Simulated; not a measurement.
Single-point calculation of HfS2

HfS2 (P-3m1, 12 atoms in the cell), computed with DFT PBE, scalar-relativistic, plane waves, PAW, no spin polarisation.

The structure derives from a Materials Project entry. It belongs to a series of runs on one base structure; here: band edges sought over the zone.

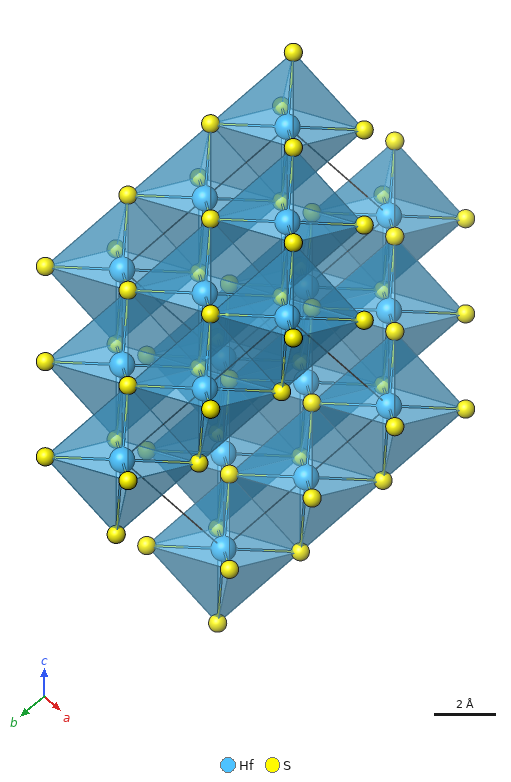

Figure 1. The structure as given in the input (polyhedral view of the cell of the calculation, seen at an oblique angle; polyhedra are completed across the faces of the cell). An atom can appear more than once, as a periodic image.

The input
```yaml
crystal:
  lattice:
    - [0.0, 0.0, 6.7718808426]
    - [-3.6529352491, 6.3270694483, 0.0]
    - [-3.6529352491, -6.3270694482, 0.0]
  atoms:
    - { symbol: Hf, position: [0.0, 0.0, 0.5] }
    - { symbol: Hf, position: [0.0, 0.5, 0.5] }
    - { symbol: Hf, position: [0.0, 0.0, 0.0] }
    - { symbol: Hf, position: [0.0, 0.5, 0.0] }
    - { symbol: S, position: [0.7865887161, 0.8333333333, 0.1666666667] }
    - { symbol: S, position: [0.7865887161, 0.3333333333, 0.1666666667] }
    - { symbol: S, position: [0.7865887161, 0.8333333333, 0.6666666667] }
    - { symbol: S, position: [0.7865887161, 0.3333333333, 0.6666666667] }
    - { symbol: S, position: [0.2134112839, 0.1666666667, 0.3333333333] }
    - { symbol: S, position: [0.2134112839, 0.6666666667, 0.3333333333] }
    - { symbol: S, position: [0.2134112839, 0.1666666667, 0.8333333333] }
    - { symbol: S, position: [0.2134112839, 0.6666666667, 0.8333333333] }
basis:
  ecutwfc: 420
kpoints:
  mp_grid: { grid: [4, 6, 6] }
  band_path: { path: [VBM, CBM], npoints: 2 }
hamiltonian:
  xc: pbe
scf:
  occupations: { method: gaussian, width: 0.02 }
output:
  forces: true
  stress: true
  eigenvalues: true
checkpoint:
  read: start.run
  write: ck
  compress: false
  write_wavefunctions: false
  write_every: 100000
```

Machine: 2 threads of Arm Neoverse V2, 24 GiB of memory available, shared host.

Command:
```bash
dft run input.yaml --threads 2 --pin off --max-ram 5120MiB --backend cpu --events-out ev --progress --plain --runs-dir out
```

Log
```
Engine: dft, aarch64-unknown-linux-gnu
Pseudopotentials: kind: paw
Pseudopotential: Hf, paw, valence charge 26, recommended cutoff 420 eV (normal), Hf.paw
Pseudopotential: S, paw, valence charge 6, recommended cutoff 420 eV (normal), S.paw
Functional definition: PBE
  parameter kappa = 0.804
  parameter beta = 0.06672455060314922
  exchange = pbe_x(kappa = kappa, mu = beta*pi^2/3)
  correlation = pbe_c(beta = beta)
Crystal: 12 atoms, lattice volume = 313.028 Å³
Basis set: ecut = 420 eV, 6083 PW (Γ), exchange–correlation on 96×100×100 points (8 copies of the dense FFT grid, shifted against one another)
Bands: 92, of which v1, the nominal top of the filled ones, is band 76 counted from 1 (75 counted from 0)
Symmetry: 48 space group operations
Space group: P-3m1 (ITA 164), of the structure as read, at distance tolerance 6.8e-5 Å
k-points: 24 of 144
Non-local potential: Hf, projectors of the file, l = 0: 3, l = 1: 2, l = 2: 2, l = 3: 3
Non-local potential: S, projectors of the file, l = 0: 2, l = 1: 2, l = 2: 2
PAW form: soft (Blöchl's): semilocal exchange-correlation on the pseudo side does not see the compensation charge
PAW one-centre angular grid: Hf, 590 points (default); XC on 64 Gauss nodes
PAW one-centre angular grid: S, 110 points (default); XC on 64 Gauss nodes
Initial density: read from a saved state, or passed on in memory by an earlier SCF of this step, an earlier step, the calling program or the single point that the run made first
Initial wavefunctions: pseudopotential atomic-orbital guess
Functional: x = pbe(κ = 0.804, μ = 0.2195149727645171), c = pbe(β = 0.06672455060314922)
iter 1 solved again at ethr=9.24e-8 eV; its pass at ethr=3.10e-3 eV (dr2=1.40e-4 eV) is discarded
SCF iter   1: F=—  HF=-70120.851670 eV  |F-HF|=—  |Δ(HF+E_count)|=         —  Δρ=5.02e-7  dr2=1.18e-9  ethr=9.24e-8  ⟨swp⟩=4.2  Hψ=15873  notcnv=0
eigensolver tolerance schedule: the retry pair's looser diagonalisation over-reported the residual by 119315.16 of it (diagonalisation noise at an unbounded share of the residual, at the tolerance the schedule requests for it); recorded, not acted on — ethr = c·dr2/N_el stays at c = 1.0e-1
preconditioner: auto → Resta (q_TF=auto, 2.419 Å⁻¹)  ε∞=4.9  [insulator: Δε(μ)=1.254 eV  Ē_g=11.667 eV  σ=0.020 eV  W_gap=1.00  n_scr=70 (ndim 8)  ℏωp=23.0 eV  f_vac=0.208  D(μ)=0.00/eV (n_scr^D=0)  ε∞_Penn≈4.9]
SCF iter   2: F=—  HF=-70120.851699 eV  |F-HF|=—  |Δ(HF+E_count)|=   2.88e-5  Δρ=3.23e-7  dr2=7.45e-10  ethr=1.00e-12  ⟨swp⟩=7.9  Hψ=9370  notcnv=0
SCF iter   3: F=-70120.851699 eV  HF=-70120.851699 eV  |F-HF|=4.37e-11  |Δ(HF+E_count)|=  7.28e-11  Δρ=1.82e-7  dr2=2.04e-10  ethr=1.00e-12  ⟨swp⟩=1.7  Hψ=4572  notcnv=0
SCF 1 converged in 3 iterations: F = -70120.851699 eV  dr2 = 2.04e-10
  greatest PAW one-centre occupation: 0.999 electrons in one spin orbital (limit 2), on the Hf atom at site 3 (counted from 0), in its partial waves of l = 0
NSCF: frozen V_eff on 34 k-points
NSCF: frozen V_eff on 34 k-points
NSCF: frozen V_eff on 34 k-points
NSCF: frozen V_eff on 34 k-points
NSCF: frozen V_eff on 29 k-points
NSCF: frozen V_eff on 8 k-points
NSCF: frozen V_eff on 8 k-points
NSCF: frozen V_eff on 8 k-points
NSCF: frozen V_eff on 3 k-points
SCF converged after 3 iterations
Free energy (F): -70120.851699 eV
Harris-Foulkes:  -70120.851699 eV  (|F-HF|=4.37e-11)
Internal energy: -70120.851699 eV  (E = F + TS)
E sigma→0 (E₀):  -70120.851699 eV
Fermi energy:    7.343580 eV
--- Per-component energies (eV) ---
  E_band       = -1172.283266
  E_kinetic    = 2532.137732
  E_local      = -37875.424693  (includes V_loc(G=0)·N_el)
  E_nonlocal   = -4748.033837
  E_hartree    = 17508.438577
  E_xc         = -1974.325797
  E_vxc        = -1760.264893  (∫ρ·V_xc dr)
  E_paw        = -32508.778463  (= ΣΔE_a)
  E_vpaw       = 5662.427427  (= ΣTr[D̂ρ^β])
  E_aug_tail   = 0.000008  (compensation charges beyond the density's cutoff)
  E_ewald      = -13054.865225
  E_smearing   = -0.000000  (= −TS)
  E_closure    = -0.000000  (closes the sum)
  Σ components = -70120.851699   (vs F -70120.851699, Δ=0.00e0)
--- Forces (eV/Å), atoms counted from 1 ---
  atom   1  Hf    -0.00000000     0.00000000     0.00000000
  atom   2  Hf     0.00000000     0.00000000    -0.00000000
  atom   3  Hf    -0.00000000    -0.00000000     0.00000000
  atom   4  Hf     0.00000000     0.00000000    -0.00000000
  atom   5  S     -0.00000000    -0.00000000    -0.00838446
  atom   6  S     -0.00000000     0.00000000    -0.00838446
  atom   7  S     -0.00000000    -0.00000000    -0.00838446
  atom   8  S     -0.00000000     0.00000000    -0.00838446
  atom   9  S      0.00000000     0.00000000     0.00838446
  atom  10  S      0.00000000     0.00000000     0.00838446
  atom  11  S      0.00000000     0.00000000     0.00838446
  atom  12  S      0.00000000    -0.00000000     0.00838446
  max |Σ_I F_I| component: 4.63e-18 eV/Å
--- Stress (GPa, compression-positive) ---
       -0.019153      -0.000000      -0.000000
       -0.000000      -0.019153      -0.000000
       -0.000000      -0.000000       0.079814
  P = ⅓ Tr σ = 0.0138 GPa (0.138 kbar)
--- Band table (eV; the first three rows and the last of 24) ---
  k-point 0: bands = ["-55.2353", "-55.2295", "-55.2295", "-55.2295", "-23.9808", "-23.9808", "-23.9808", "-23.9080", "-23.8725", "-23.8725", "-23.8725", "-23.8420", "-23.8420", "-23.8420", "-23.8010", "-23.8010", "-6.0818", "-5.3489", "-5.3012", "-5.3012", "-5.3012", "-5.1971", "-5.1874", "-5.1874", "-5.1874", "-5.1818", "-5.1818", "-5.1818", "-5.1798", "-5.1798", "-5.1798", "-5.1759", "-5.1759", "-5.1702", "-5.1702", "-5.1702", "-5.1698", "-5.1698", "-5.1625", "-5.1625", "-5.1625", "-5.1601", "-5.1601", "-5.1601", "-5.1565", "-4.9564", "-4.9564", "-4.9564", "-4.4692", "-4.3652", "-4.3652", "-4.3652", "2.0488", "2.0488", "2.0488", "2.5404", "3.8165", "3.8165", "3.8165", "4.1047", "4.1047", "4.3454", "4.3454", "4.3454", "4.4680", "4.4680", "4.4680", "5.3011", "5.3011", "5.3011", "5.6352", "5.6352", "5.6352", "6.2822", "6.7167", "6.7167", "8.0683", "8.0683", "8.0683", "8.7866", "8.7866", "9.4295", "10.7952", "10.7952", "10.7952", "10.8283", "10.8283", "10.8283", "11.9543", "12.3711", "12.3711", "12.7750"]
  k-point 1: bands = ["-55.2349", "-55.2299", "-55.2295", "-55.2295", "-23.9740", "-23.9740", "-23.9690", "-23.9057", "-23.8749", "-23.8726", "-23.8726", "-23.8489", "-23.8489", "-23.8392", "-23.8132", "-23.8037", "-6.0079", "-5.3424", "-5.3107", "-5.2993", "-5.2993", "-5.1965", "-5.1945", "-5.1886", "-5.1886", "-5.1876", "-5.1863", "-5.1863", "-5.1807", "-5.1807", "-5.1798", "-5.1796", "-5.1796", "-5.1785", "-5.1750", "-5.1723", "-5.1706", "-5.1706", "-5.1700", "-5.1700", "-5.1696", "-5.1634", "-5.1609", "-5.1609", "-5.1580", "-4.9432", "-4.9019", "-4.9019", "-4.4825", "-4.4457", "-4.4022", "-4.4022", "2.1811", "2.1811", "2.2593", "2.6309", "3.7004", "3.7004", "3.7183", "3.9665", "4.1469", "4.3655", "4.3905", "4.3905", "4.3906", "4.4865", "4.4865", "5.2777", "5.2777", "5.3810", "5.3810", "5.4524", "5.6320", "6.2089", "6.3937", "6.5205", "8.1107", "8.3678", "8.3678", "8.8196", "9.0313", "9.5640", "10.6459", "10.6459", "10.6869", "10.8047", "10.8047", "10.8297", "11.9712", "12.2945", "12.3321", "12.5744"]
  k-point 2: bands = ["-55.2338", "-55.2309", "-55.2295", "-55.2295", "-23.9574", "-23.9574", "-23.9367", "-23.8993", "-23.8813", "-23.8732", "-23.8732", "-23.8652", "-23.8652", "-23.8466", "-23.8318", "-23.8113", "-5.8054", "-5.3647", "-5.3235", "-5.2941", "-5.2941", "-5.2529", "-5.2226", "-5.2226", "-5.1947", "-5.1897", "-5.1872", "-5.1872", "-5.1805", "-5.1805", "-5.1786", "-5.1783", "-5.1783", "-5.1753", "-5.1732", "-5.1728", "-5.1727", "-5.1727", "-5.1704", "-5.1692", "-5.1657", "-5.1618", "-5.1610", "-5.1610", "-5.1521", "-4.9860", "-4.7817", "-4.7817", "-4.5643", "-4.5194", "-4.5022", "-4.5022", "2.5286", "2.5286", "2.7776", "2.8792", "3.5206", "3.5206", "3.6254", "3.7029", "4.1050", "4.2517", "4.2942", "4.2942", "4.3924", "4.5218", "4.5218", "4.7834", "4.7834", "5.2169", "5.4861", "5.4861", "5.6640", "5.8859", "6.1424", "6.5001", "8.2372", "8.6816", "8.9428", "8.9428", "9.5359", "9.9003", "10.2692", "10.2692", "10.4137", "10.6475", "10.7715", "10.7715", "11.7629", "12.1245", "12.1245", "12.3021"]
  k-point 23: bands = ["-55.2317", "-55.2317", "-55.2317", "-55.2287", "-23.9253", "-23.9253", "-23.9054", "-23.9054", "-23.9054", "-23.8863", "-23.8863", "-23.8863", "-23.8685", "-23.8353", "-23.8353", "-23.8353", "-5.4201", "-5.4201", "-5.4201", "-5.2855", "-5.2855", "-5.2855", "-5.2507", "-5.2507", "-5.1910", "-5.1910", "-5.1910", "-5.1864", "-5.1808", "-5.1774", "-5.1774", "-5.1773", "-5.1773", "-5.1773", "-5.1721", "-5.1721", "-5.1721", "-5.1694", "-5.1694", "-5.1694", "-5.1668", "-5.1668", "-5.1668", "-5.1602", "-5.0118", "-5.0118", "-5.0118", "-4.6327", "-4.6327", "-4.6327", "-4.5529", "-4.5529", "3.0549", "3.3009", "3.3009", "3.3009", "3.3150", "3.3150", "3.3388", "3.3388", "3.3388", "4.1477", "4.1477", "4.1477", "4.6747", "4.6747", "4.6747", "4.9069", "4.9448", "4.9448", "5.1728", "5.1728", "5.1728", "6.0994", "6.0994", "6.0994", "9.1794", "9.1794", "9.1794", "9.2971", "9.2971", "9.2971", "9.5211", "10.2575", "10.2575", "10.8648", "10.8648", "10.8648", "11.8444", "11.8444", "11.8444", "12.0930"]
```

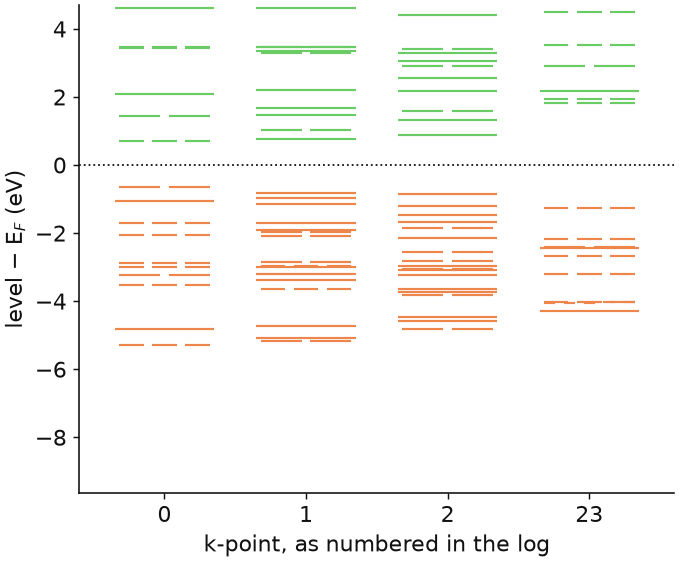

Figure 2. Kohn–Sham levels near the Fermi level (dotted) at the few k-points that the log prints; levels within 0.02 eV of each other stand side by side. Among these points the highest filled and lowest empty levels are 1.35 eV apart; the gap on the full mesh, 1.25 eV, has an edge at a point that isn't printed.

Summary

```json
{"quantity": "outcome", "value": "converged"}
{"quantity": "space group (tolerance 0.01 Å)", "value": "P-3m1 (164)"}
{"quantity": "electrons treated", "value": "152"}
{"quantity": "free energy", "value": "−70120.8517 eV"}
{"quantity": "Fermi energy", "value": "7.344 eV"}
{"quantity": "gap on the k-point mesh", "value": "1.25 eV"}
{"quantity": "gap on the band path", "value": "1.25 eV"}
{"quantity": "pressure", "value": "0.01 GPa"}
{"quantity": "largest force (length of the vector)", "value": "0.008 eV/Å"}
{"quantity": "wall time", "value": "90 s (CPU time 3 min)"}
{"quantity": "peak memory", "value": "0.92 GiB"}
```

Notes

Spin–orbit coupling is left out, which matters for Hf.
